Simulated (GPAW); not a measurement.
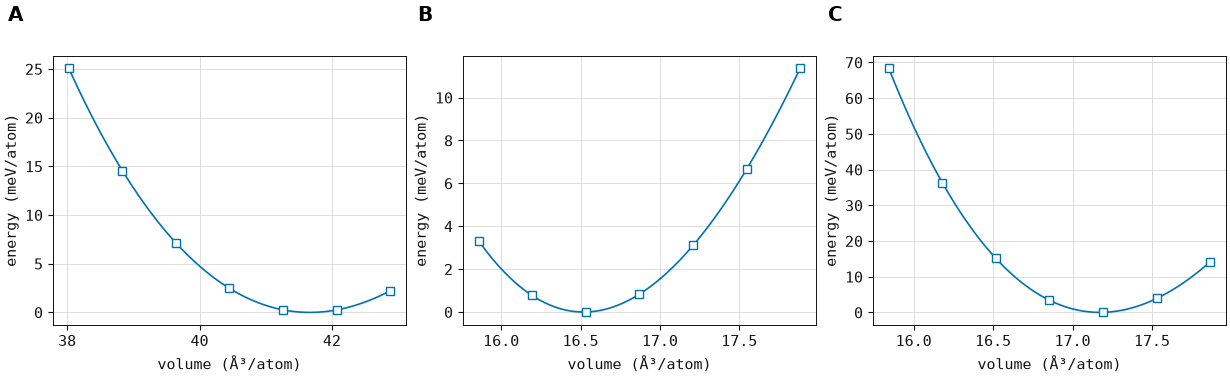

Each panel shows the energy against volume for one of these solids: Au, Fm-3m (No. 225); CsPbBr₃, Pm-3m (No. 221); LiCl, Fm-3m (No. 225).

Method: PAW DFT in plane waves, on a grid or in atomic orbitals, no spin polarisation; energies at scaled volumes of the given cell, shape and fractions fixed, counted from the fit's minimum, third-order Birch-Murnaghan fit (GPAW 26.7.0). Level: MS2.

Q: Which panel belongs to which solid?

A: A is CsPbBr₃ (energy from 0.26 meV/atom to 25.05 meV/atom, V0 41.66 Å³/atom, B0 21.2 GPa); B is LiCl (energy from −0.02 meV/atom to 11.36 meV/atom, V0 16.52 Å³/atom, B0 37.3 GPa); C is Au (energy from 0.01 meV/atom to 68.37 meV/atom, V0 17.17 Å³/atom, B0 177 GPa).

For Au, limits of the calculation: the fit and the printed pressures don't fully agree, or the minimum lies near the end of the range; spin-orbit coupling left out, heavy elements.

For CsPbBr₃, limits of the calculation: the fit and the printed pressures don't fully agree, or the minimum lies near the end of the range; spin-orbit coupling left out, heavy elements.

For LiCl, limits of the calculation: the fit and the printed pressures don't fully agree, or the minimum lies near the end of the range.

Cost: 3 timed runs behind this (MS2 equation of state) took 2.4 to 21 min of wall time each, on one thread of Arm Neoverse V1 or Arm Neoverse V2. The hosts were shared, so the times are rough.
